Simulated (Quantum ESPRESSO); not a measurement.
# Atomic motion in the optical modes of HgS

HgS (space group P3₂21, No. 154), a = 4.047 Å and c = 9.300 Å. Drawn is one of the zone-centre modes. The arrows give direction and relative size of each atom's displacement. Modes computed with LDA in Quantum ESPRESSO (a plane-wave cutoff of 544 eV and 6 × 6 × 2 k-points), at the computed lattice constants.

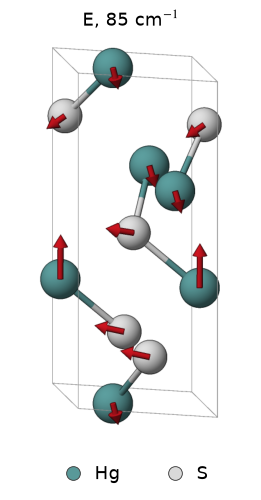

The E mode at 85 cm⁻¹ is twofold, so the motion can also point elsewhere; in it Hg has 89 % of the kinetic energy. It absorbs infrared light. For polar vibrations these are the transverse frequencies; the longitudinal partner, which the crystal's own electric field lifts, lies higher.

Wall times in the study that this comes from, which may hold more runs than are used here (LDA, HgS, 6 atoms, k-mesh 6×6×2, cutoff 40 Ry), on shared hosts:

| program | run | hardware | wall time |
| --- | --- | --- | --- |
| Quantum ESPRESSO's pw.x | SCF | 4 MPI ranks of Arm Neoverse V1 | 22 s |
| Quantum ESPRESSO's ph.x | phonons by linear response | 4 MPI ranks of Arm Neoverse V1 | 22 min |
| Quantum ESPRESSO's dynmat.x | zone-centre modes, IR and Raman | 1 thread of Arm Neoverse V1 | 0.47 s |

Each time is that of one step. Some steps read the files of earlier runs, which need not all be listed here.

[This study's Quantum ESPRESSO runs used version 7.5.]
